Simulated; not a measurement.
**C2H7GeN: a spread of methods and bases**

How do the results and run time of C2H7GeN respond when the settings are drawn wide?

Program: an electronic-structure code, Gaussian basis. Level of theory: the settings change from run to run. These are calculated values, not measurements.

## Step 1: The molecule

The geometry comes from an earlier relaxation with PBE0-D4 in a triple-zeta def2 set; it is a stationary point, not always the lowest conformer.

11 atoms, charge 0, spin multiplicity 1.

Atoms are counted from 1 here; the program's logs count them from 0.

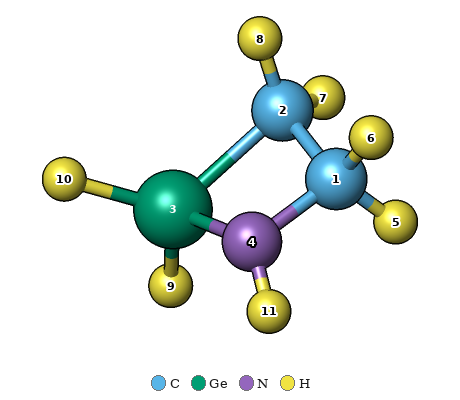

The structure; carbon blue, germanium teal, nitrogen purple, hydrogen yellow; atoms are numbered from 1 in the order of the file.

## Step 2: revPBE0/x2c-TZVPPall

Set apart from the defaults: D3(BJ) with three-body dispersion, high accuracy.

Input file in.yaml:

```yaml
crystal:
  periodic: [false, false, false]
  atoms:
    - {symbol: C, position_ang: [-0.788425, -0.072638, -0.768399]}
    - {symbol: C, position_ang: [-0.067755, -1.108902, 0.123924]}
    - {symbol: Ge, position_ang: [0.953951, 0.404103, 0.859703]}
    - {symbol: N, position_ang: [-0.454663, 1.177631, -0.064134]}
    - {symbol: H, position_ang: [-0.388194, -0.114381, -1.790202]}
    - {symbol: H, position_ang: [-1.871265, -0.233150, -0.833422]}
    - {symbol: H, position_ang: [0.471392, -1.888910, -0.409501]}
    - {symbol: H, position_ang: [-0.725296, -1.564931, 0.863652]}
    - {symbol: H, position_ang: [2.376995, 0.624667, 0.289103]}
    - {symbol: H, position_ang: [0.976419, 0.701988, 2.371163]}
    - {symbol: H, position_ang: [-0.417759, 2.017624, -0.621487]}
basis:
  gaussian: {orbitals: x2c-TZVPPall}
hamiltonian: {xc: {name: revPBE0}, dispersion: d3bjatm}
accuracy: high
output: {forces: true}
```

The run is started by

```sh
> dft run in.yaml --threads 4 --pin off --events-out ev --progress --plain --max-ram 10444MiB
```

Output:

```text
Functional definition: revPBE0
  name "revPBE0"
  cite "Zhang & Yang, Phys. Rev. Lett. 80, 890 (1998) doi:10.1103/PhysRevLett.80.890"
  cite "Adamo & Barone, J. Chem. Phys. 110, 6158 (1999) doi:10.1063/1.478522"
  cite "Perdew, Burke & Ernzerhof, Phys. Rev. Lett. 77, 3865 (1996) doi:10.1103/PhysRevLett.77.3865"
  parameter a = 0.25
  parameter kappa = 1.245
  parameter beta = 0.06672455060314922
  exchange = (1 - a)*pbe_x(kappa = kappa, mu = beta*pi^2/3) + a*exact_x
  correlation = pbe_c(beta = beta)
4228 factors; integrals over basis functions are off by at most 9.5e-9 eV
mean field evaluation 1: about -60776.1933 eV, gradient 7.0e1 eV
mean field evaluation 2: about -60755.3920 eV, gradient 1.1e2 eV
mean field evaluation 4: about -60786.4001 eV, gradient 8.1e0 eV
mean field evaluation 8: about -60786.6435 eV, gradient 3.0e-1 eV
mean field evaluation 16: about -60786.6441 eV, gradient 1.4e-4 eV
mean field -60786.64409945 eV, -2233.8679679875 hartree, gradient 2.0e-8 eV, S^2 0.000000; 0 other end points of the search recorded, 0 dependent functions left out
the calculation of the forces begins
reference -60786.64410330 eV, -2233.8679681291 hartree; 29, 29 occupied and 210, 210 virtual orbitals, 4228 factors
Total energy: -60787.13294595 eV, -2233.8859327650 hartree
Relativity: scalar
Atom 0 at    -0.788425    -0.072638    -0.768399 Å, force    -0.045443    -0.022628    -0.116780 eV/Å
Atom 1 at    -0.067755    -1.108902     0.123924 Å, force     0.005294    -0.089322     0.039223 eV/Å
Atom 2 at     0.953951     0.404103     0.859703 Å, force     0.122326    -0.017014     0.068125 eV/Å
Atom 3 at    -0.454663     1.177631    -0.064134 Å, force    -0.072951     0.131828     0.025310 eV/Å
Atom 4 at    -0.388194    -0.114381    -1.790202 Å, force    -0.005679    -0.001624     0.018607 eV/Å
Atom 5 at    -1.871265    -0.233150    -0.833422 Å, force     0.019281     0.003437     0.006242 eV/Å
Atom 6 at     0.471392    -1.888910    -0.409501 Å, force     0.003685     0.025393     0.011418 eV/Å
Atom 7 at    -0.725296    -1.564931     0.863652 Å, force     0.019398     0.020763    -0.006093 eV/Å
Atom 8 at     2.376995     0.624667     0.289103 Å, force    -0.064821    -0.007019     0.020663 eV/Å
Atom 9 at     0.976419     0.701988     2.371163 Å, force    -0.007359    -0.009552    -0.077848 eV/Å
Atom 10 at    -0.417759     2.017624    -0.621487 Å, force     0.026269    -0.034264     0.011133 eV/Å
Dipole moment:     0.101044    -0.069783    -0.138405 e Å
```

Wall time 11 s (4 threads of Intel Xeon 6975P-C, shared host); peak memory 1.8 GiB.

Largest force 0.153 eV/Å, dipole 0.89 D.

## Step 3: PBE/def2-mTZVPP

This run has D3(BJ) with three-body dispersion.

Changes to in.yaml since step 2:

```diff
@@ -15,5 +15,4 @@
 basis:
-  gaussian: {orbitals: x2c-TZVPPall}
-hamiltonian: {xc: {name: revPBE0}, dispersion: d3bjatm}
-accuracy: high
+  gaussian: {orbitals: def2-mTZVPP}
+hamiltonian: {xc: {name: PBE}, dispersion: d3bjatm}
 output: {forces: true}
```

Launched as before.

Output:

```text
Functional definition: PBE
  name "PBE"
  cite "Perdew, Burke & Ernzerhof, Phys. Rev. Lett. 77, 3865 (1996) doi:10.1103/PhysRevLett.77.3865"
  parent pbe
  parameter kappa = 0.804
  parameter beta = 0.06672455060314922
  exchange = pbe_x(kappa = kappa, mu = beta*pi^2/3)
  correlation = pbe_c(beta = beta)
1271 factors; their error is unknown
mean field evaluation 1: about -60167.2387 eV, gradient 8.8e1 eV
mean field evaluation 2: about -60092.6088 eV, gradient 1.8e2 eV
mean field evaluation 4: about -60182.2452 eV, gradient 2.2e1 eV
mean field evaluation 8: about -60183.2950 eV, gradient 3.3e-1 eV
mean field evaluation 16: about -60183.2600 eV, gradient 3.7e-4 eV
mean field -60183.26000500 eV, -2211.6940115050 hartree, gradient 5.6e-5 eV, S^2 0.000000; 0 other end points of the search recorded, 0 dependent functions left out
the calculation of the forces begins
reference -60183.26003933 eV, -2211.6940127665 hartree; 29, 29 occupied and 104, 104 virtual orbitals, 1271 factors
Total energy: -60183.48187720 eV, -2211.7021651579 hartree
Atom 0 at    -0.788425    -0.072638    -0.768399 Å, force    -0.053082    -0.119874    -0.137410 eV/Å
Atom 1 at    -0.067755    -1.108902     0.123924 Å, force    -0.044681    -0.143866    -0.014931 eV/Å
Atom 2 at     0.953951     0.404103     0.859703 Å, force     0.479910     0.025007     0.285428 eV/Å
Atom 3 at    -0.454663     1.177631    -0.064134 Å, force    -0.375178     0.219702     0.226717 eV/Å
Atom 4 at    -0.388194    -0.114381    -1.790202 Å, force     0.093856    -0.017139    -0.264137 eV/Å
Atom 5 at    -1.871265    -0.233150    -0.833422 Å, force    -0.288489    -0.048106    -0.021976 eV/Å
Atom 6 at     0.471392    -1.888910    -0.409501 Å, force     0.142514    -0.191612    -0.128657 eV/Å
Atom 7 at    -0.725296    -1.564931     0.863652 Å, force    -0.152485    -0.114461     0.184916 eV/Å
Atom 8 at     2.376995     0.624667     0.289103 Å, force     0.150730     0.007421    -0.048833 eV/Å
Atom 9 at     0.976419     0.701988     2.371163 Å, force    -0.002767     0.034893     0.154313 eV/Å
Atom 10 at    -0.417759     2.017624    -0.621487 Å, force     0.049672     0.348035    -0.235430 eV/Å
Dipole moment:     0.105316    -0.071462    -0.135107 e Å
```

Wall time 0.7 s (4 threads of Intel Xeon 6975P-C, shared host).

Largest force 0.559 eV/Å, dipole 0.89 D.

## Step 4: SPW92/cc-pVDZ

Changes to in.yaml since step 3:

```diff
@@ -15,4 +15,4 @@
 basis:
-  gaussian: {orbitals: def2-mTZVPP}
-hamiltonian: {xc: {name: PBE}, dispersion: d3bjatm}
+  gaussian: {orbitals: cc-pVDZ}
+hamiltonian: {xc: {name: SPW92}}
 output: {forces: true}
```

The command is unchanged.

Output:

```text
Functional definition: SPW92
  name "SPW92"
  cite "Dirac, Proc. Camb. Phil. Soc. 26, 376 (1930) doi:10.1017/S0305004100016108"
  cite "Slater, Phys. Rev. 81, 385 (1951) doi:10.1103/PhysRev.81.385"
  cite "Perdew & Wang, Phys. Rev. B 45, 13244 (1992) doi:10.1103/PhysRevB.45.13244"
  exchange = slater_x
  correlation = pw_c
1339 factors; their error is unknown
mean field evaluation 1: about -60062.2908 eV, gradient 7.5e1 eV
mean field evaluation 2: about -59993.4022 eV, gradient 1.7e2 eV
mean field evaluation 4: about -60074.7047 eV, gradient 2.1e1 eV
mean field evaluation 8: about -60075.6293 eV, gradient 2.3e-1 eV
mean field evaluation 16: about -60075.5943 eV, gradient 1.6e-4 eV
mean field -60075.59434087 eV, -2207.7373713265 hartree, gradient 6.1e-5 eV, S^2 0.000000; 0 other end points of the search recorded, 0 dependent functions left out
the calculation of the forces begins
reference -60075.59437454 eV, -2207.7373725639 hartree; 29, 29 occupied and 75, 75 virtual orbitals, 1339 factors
Total energy: -60075.59437454 eV, -2207.7373725639 hartree
Atom 0 at    -0.788425    -0.072638    -0.768399 Å, force     0.474517     0.217104     0.719239 eV/Å
Atom 1 at    -0.067755    -1.108902     0.123924 Å, force    -0.034896     0.832602    -0.235144 eV/Å
Atom 2 at     0.953951     0.404103     0.859703 Å, force    -0.028220    -0.028632    -0.030492 eV/Å
Atom 3 at    -0.454663     1.177631    -0.064134 Å, force    -0.180376    -0.827668     0.399936 eV/Å
Atom 4 at    -0.388194    -0.114381    -1.790202 Å, force     0.231434    -0.079333    -0.635507 eV/Å
Atom 5 at    -1.871265    -0.233150    -0.833422 Å, force    -0.675781    -0.113779    -0.048075 eV/Å
Atom 6 at     0.471392    -1.888910    -0.409501 Å, force     0.375785    -0.460930    -0.317558 eV/Å
Atom 7 at    -0.725296    -1.564931     0.863652 Å, force    -0.376830    -0.246423     0.486013 eV/Å
Atom 8 at     2.376995     0.624667     0.289103 Å, force     0.192487    -0.023053    -0.083811 eV/Å
Atom 9 at     0.976419     0.701988     2.371163 Å, force    -0.033126     0.023378     0.180245 eV/Å
Atom 10 at    -0.417759     2.017624    -0.621487 Å, force     0.055009     0.706735    -0.434847 eV/Å
Dipole moment:     0.063104    -0.051740    -0.158568 e Å
```

Wall time 0.45 s (4 threads of Intel Xeon 6975P-C, shared host).

Largest force 0.937 eV/Å, dipole 0.86 D.

## Step 5: B3LYP/pcseg-2

Options: unrestricted orbitals, atoms shaken by 0.03 Å.

Input file in.yaml:

```yaml
crystal:
  periodic: [false, false, false]
  atoms:
    - {symbol: C, position_ang: [-0.811175, -0.130575, -0.824640]}
    - {symbol: C, position_ang: [-0.044365, -1.045871, 0.100023]}
    - {symbol: Ge, position_ang: [0.934870, 0.397726, 0.854873]}
    - {symbol: N, position_ang: [-0.421884, 1.166042, -0.084838]}
    - {symbol: H, position_ang: [-0.367909, -0.113626, -1.796218]}
    - {symbol: H, position_ang: [-1.837743, -0.247542, -0.826721]}
    - {symbol: H, position_ang: [0.513181, -1.900453, -0.397750]}
    - {symbol: H, position_ang: [-0.715982, -1.527967, 0.871543]}
    - {symbol: H, position_ang: [2.381837, 0.621255, 0.294521]}
    - {symbol: H, position_ang: [0.975215, 0.677464, 2.352850]}
    - {symbol: H, position_ang: [-0.432745, 2.014838, -0.690938]}
basis:
  gaussian: {orbitals: pcseg-2}
magnetization: {spin_polarized: true, initial_magnetization: 0}
hamiltonian: {xc: {name: B3LYP}}
output: {forces: true}
```

The command is unchanged.

Output:

```text
Functional definition: B3LYP
  name "B3LYP"
  cite "Stephens, Devlin, Chabalowski & Frisch, J. Phys. Chem. 98, 11623 (1994) doi:10.1021/j100096a001"
  cite "Becke, Phys. Rev. A 38, 3098 (1988) doi:10.1103/PhysRevA.38.3098"
  cite "Lee, Yang & Parr, Phys. Rev. B 37, 785 (1988) doi:10.1103/PhysRevB.37.785"
  cite "Vosko, Wilk & Nusair, Can. J. Phys. 58, 1200 (1980) doi:10.1139/p80-159"
  parameter a0 = 0.2
  parameter ax = 0.72
  parameter ac = 0.81
  exchange = (1 - a0 - ax)*slater_x + ax*b88_x + a0*exact_x
  correlation = (1 - ac)*vwn_rpa_c + ac*lyp_c
1216 factors; their error is unknown
mean field evaluation 1: about -60185.4015 eV, gradient 5.6e1 eV
mean field evaluation 2: about -60144.6564 eV, gradient 1.0e2 eV
mean field evaluation 4: about -60198.7804 eV, gradient 9.7e0 eV
mean field evaluation 8: about -60199.1659 eV, gradient 3.5e-1 eV
mean field evaluation 16: about -60199.3154 eV, gradient 3.5e-4 eV
mean field -60199.31542725 eV, -2212.2840373900 hartree, gradient 2.7e-5 eV, S^2 0.000000; 0 other end points of the search recorded, 0 dependent functions left out
the calculation of the forces begins
reference -60199.31573158 eV, -2212.2840485736 hartree; 29, 29 occupied and 202, 202 virtual orbitals, 1216 factors
Total energy: -60199.31573158 eV, -2212.2840485736 hartree
Atom 0 at    -0.811175    -0.130575    -0.824640 Å, force     2.586606     2.096013     1.432780 eV/Å
Atom 1 at    -0.044365    -1.045871     0.100023 Å, force    -0.456917    -4.144528     0.396975 eV/Å
Atom 2 at     0.934870     0.397726     0.854873 Å, force     1.576204     0.687267     0.210412 eV/Å
Atom 3 at    -0.421884     1.166042    -0.084838 Å, force    -1.487649     1.354913    -2.012861 eV/Å
Atom 4 at    -0.367909    -0.113626    -1.796218 Å, force    -0.055914    -0.201121    -0.890414 eV/Å
Atom 5 at    -1.837743    -0.247542    -0.826721 Å, force    -2.081112    -0.368401    -0.266182 eV/Å
Atom 6 at     0.513181    -1.900453    -0.397750 Å, force    -0.635261     1.034616     0.558860 eV/Å
Atom 7 at    -0.715982    -1.527967     0.871543 Å, force     0.670850     0.453813    -0.803306 eV/Å
Atom 8 at     2.381837     0.621255     0.294521 Å, force    -0.190292    -0.043985     0.114889 eV/Å
Atom 9 at     0.975215     0.677464     2.352850 Å, force    -0.064213     0.049124     0.267974 eV/Å
Atom 10 at    -0.432745     2.014838    -0.690938 Å, force     0.137699    -0.917711     0.990873 eV/Å
Dipole moment:     0.039363    -0.107867    -0.155226 e Å
```

Wall time 3.3 s (4 threads of Intel Xeon 6975P-C, shared host); peak memory 0.76 GiB.

Largest force 4.188 eV/Å, dipole 0.93 D, ⟨S²⟩ 0.000.

## Step 6: wB97M-V/aug-cc-pVTZ

Set apart from the defaults: unrestricted orbitals.

Input file in.yaml:

```yaml
crystal:
  periodic: [false, false, false]
  atoms:
    - {symbol: C, position_ang: [-0.788425, -0.072638, -0.768399]}
    - {symbol: C, position_ang: [-0.067755, -1.108902, 0.123924]}
    - {symbol: Ge, position_ang: [0.953951, 0.404103, 0.859703]}
    - {symbol: N, position_ang: [-0.454663, 1.177631, -0.064134]}
    - {symbol: H, position_ang: [-0.388194, -0.114381, -1.790202]}
    - {symbol: H, position_ang: [-1.871265, -0.233150, -0.833422]}
    - {symbol: H, position_ang: [0.471392, -1.888910, -0.409501]}
    - {symbol: H, position_ang: [-0.725296, -1.564931, 0.863652]}
    - {symbol: H, position_ang: [2.376995, 0.624667, 0.289103]}
    - {symbol: H, position_ang: [0.976419, 0.701988, 2.371163]}
    - {symbol: H, position_ang: [-0.417759, 2.017624, -0.621487]}
basis:
  gaussian: {orbitals: aug-cc-pVTZ}
magnetization: {spin_polarized: true, initial_magnetization: 0}
hamiltonian: {xc: {name: wB97M-V}}
```

Same command.

Output:

```text
Functional definition: wB97M-V
  name "wB97M-V"
  cite "Mardirossian & Head-Gordon, J. Chem. Phys. 144, 214110 (2016) doi:10.1063/1.4952647"
  cite "Becke, J. Chem. Phys. 107, 8554 (1997) doi:10.1063/1.475007"
  cite "Vydrov & Van Voorhis, J. Chem. Phys. 133, 244103 (2010) doi:10.1063/1.3521275"
  # Of w^i u^j: cxij and so on, Table III.
  parameter omega = 0.3/bohr
  parameter cx = 0.15
  parameter cx01 = 1.007
  parameter cx10 = 0.259
  parameter css00 = 0.443
  parameter css04 = -1.437
  parameter css10 = -4.535
  parameter css20 = -3.390
  parameter css43 = 4.278
  parameter cos00 = 1.000
  parameter cos10 = 1.358
  parameter cos20 = 2.924
  parameter cos21 = -8.812
  parameter cos60 = -1.390
  parameter cos61 = 9.142
  parameter b = 6.0
  parameter c = 0.01
  gx(w, u) = 1 - cx + cx01*u + cx10*w
  gss(w, u) = css00 + css04*u^4 + css10*w + css20*w^2 + css43*w^4*u^3
  gos(w, u) = cos00 + cos10*w + (cos20 + cos21*u)*w^2 + (cos60 + cos61*u)*w^6
  exchange = spin_sum(e_x_unif_sr(omega)*gx(b97_w, b97_u_x)) + cx*exact_x_sr(omega) + exact_x_lr(omega)
  correlation = spin_sum(e_c_pw_mod_same_spin*gss(b97_w, b97_u_same))
      + integral(e_c_pw_mod_opposite_spin*gos(b97_w_opposite, b97_u_opposite)) + vv10(b, c)
1519 factors; their error is unknown
577 factors; integrals over basis functions are off by at most 2.0e-5 eV
mean field evaluation 1: about -60184.5407 eV, gradient 4.5e1 eV
mean field evaluation 2: about -60183.0340 eV, gradient 4.9e1 eV
mean field evaluation 4: about -60192.8930 eV, gradient 2.3e0 eV
mean field evaluation 8: about -60192.9187 eV, gradient 6.8e-2 eV
mean field evaluation 16: about -60193.0317 eV, gradient 3.0e-4 eV
mean field -60193.03172472 eV, -2212.0531155813 hartree, gradient 2.2e-5 eV, S^2 0.000000; 0 other end points of the search recorded, 0 dependent functions left out
reference -60193.03180299 eV, -2212.0531184575 hartree; 29, 29 occupied and 329, 329 virtual orbitals, 1519 factors
Total energy: -60193.03180299 eV, -2212.0531184575 hartree
```

Run time: 18 s. Hardware: 4 threads of Intel Xeon 6975P-C, shared host; peak memory 2.3 GiB.

⟨S²⟩ 0.000.

## Step 7: BLYP/def2-mTZVP

Set apart from the defaults: D4 dispersion.

Changes to in.yaml since step 6:

```diff
@@ -15,4 +15,3 @@
 basis:
-  gaussian: {orbitals: aug-cc-pVTZ}
-magnetization: {spin_polarized: true, initial_magnetization: 0}
-hamiltonian: {xc: {name: wB97M-V}}
+  gaussian: {orbitals: def2-mTZVP}
+hamiltonian: {xc: {name: BLYP}, dispersion: d4}
```

The command is unchanged.

Output:

```text
Functional definition: BLYP
  name "BLYP"
  cite "Becke, Phys. Rev. A 38, 3098 (1988) doi:10.1103/PhysRevA.38.3098"
  cite "Lee, Yang & Parr, Phys. Rev. B 37, 785 (1988) doi:10.1103/PhysRevB.37.785"
  parameter beta = 0.0042
  parameter a = 0.04918
  parameter b = 0.132
  parameter c = 0.2533
  parameter d = 0.349
  exchange = b88_x(beta = beta)
  correlation = lyp_c(a = a, b = b, c = c, d = d)
1157 factors; their error is unknown
mean field evaluation 1: about -60177.5326 eV, gradient 9.5e1 eV
mean field evaluation 2: about -60052.2619 eV, gradient 2.1e2 eV
mean field evaluation 4: about -60194.6320 eV, gradient 2.7e1 eV
mean field evaluation 8: about -60196.1343 eV, gradient 9.7e-2 eV
mean field evaluation 16: about -60196.0692 eV, gradient 9.9e-5 eV
mean field -60196.06918050 eV, -2212.1647400223 hartree, gradient 4.5e-5 eV, S^2 0.000000; 0 other end points of the search recorded, 0 dependent functions left out
reference -60196.06954463 eV, -2212.1647534039 hartree; 29, 29 occupied and 85, 85 virtual orbitals, 1157 factors
Total energy: -60196.55933423 eV, -2212.1827528395 hartree
```

It took 0.55 s on 4 threads of Intel Xeon 6975P-C, shared host.

## Step 8: RPBE/def2-TZVPD

Set apart from the defaults: D3(BJ) dispersion, the search for lower states set to full.

Changes to in.yaml since step 7:

```diff
@@ -15,3 +15,5 @@
 basis:
-  gaussian: {orbitals: def2-mTZVP}
-hamiltonian: {xc: {name: BLYP}, dispersion: d4}
+  gaussian: {orbitals: def2-TZVPD}
+hamiltonian: {xc: {name: RPBE}, dispersion: d3bj}
+scf: {lower_state_search: full}
+output: {forces: true}
```

Same command.

Output:

```text
Functional definition: RPBE
  name "RPBE"
  cite "Hammer, Hansen & Nørskov, Phys. Rev. B 59, 7413 (1999) doi:10.1103/PhysRevB.59.7413"
  cite "Perdew, Burke & Ernzerhof, Phys. Rev. Lett. 77, 3865 (1996) doi:10.1103/PhysRevLett.77.3865"
  parameter kappa = 0.804
  parameter beta = 0.06672455060314922
  exchange = rpbe_x(kappa = kappa, mu = beta*pi^2/3)
  correlation = pbe_c(beta = beta)
1257 factors; their error is unknown
mean field evaluation 1: about -60178.5242 eV, gradient 8.7e1 eV
mean field evaluation 2: about -60063.2635 eV, gradient 2.0e2 eV
mean field evaluation 4: about -60193.2989 eV, gradient 2.5e1 eV
mean field evaluation 8: about -60194.5381 eV, gradient 8.9e-2 eV
mean field evaluation 16: about -60194.4965 eV, gradient 3.5e-4 eV
mean field -60194.49653164 eV, -2212.1069462425 hartree, gradient 4.1e-5 eV, S^2 0.000000; 0 other end points of the search recorded, 0 dependent functions left out
the calculation of the forces begins
reference -60194.49658217 eV, -2212.1069480994 hartree; 29, 29 occupied and 199, 199 virtual orbitals, 1257 factors
Total energy: -60195.80747759 eV, -2212.1551226176 hartree
Atom 0 at    -0.788425    -0.072638    -0.768399 Å, force    -0.069937    -0.141907    -0.171560 eV/Å
Atom 1 at    -0.067755    -1.108902     0.123924 Å, force    -0.004626    -0.207827     0.030841 eV/Å
Atom 2 at     0.953951     0.404103     0.859703 Å, force     0.281497    -0.103259     0.159077 eV/Å
Atom 3 at    -0.454663     1.177631    -0.064134 Å, force    -0.334937     0.307923     0.234286 eV/Å
Atom 4 at    -0.388194    -0.114381    -1.790202 Å, force     0.107173    -0.015918    -0.227276 eV/Å
Atom 5 at    -1.871265    -0.233150    -0.833422 Å, force    -0.253715    -0.037922    -0.012647 eV/Å
Atom 6 at     0.471392    -1.888910    -0.409501 Å, force     0.131525    -0.134019    -0.107429 eV/Å
Atom 7 at    -0.725296    -1.564931     0.863652 Å, force    -0.123657    -0.067215     0.163971 eV/Å
Atom 8 at     2.376995     0.624667     0.289103 Å, force     0.225093     0.029604    -0.088583 eV/Å
Atom 9 at     0.976419     0.701988     2.371163 Å, force     0.001026     0.056600     0.226509 eV/Å
Atom 10 at    -0.417759     2.017624    -0.621487 Å, force     0.040557     0.313939    -0.207189 eV/Å
Dipole moment:     0.088378    -0.069203    -0.139389 e Å
```

Wall time 1.6 s (4 threads of Intel Xeon 6975P-C, shared host).

Largest force 0.512 eV/Å, dipole 0.86 D.

(Part 1 of 2 ends here.)
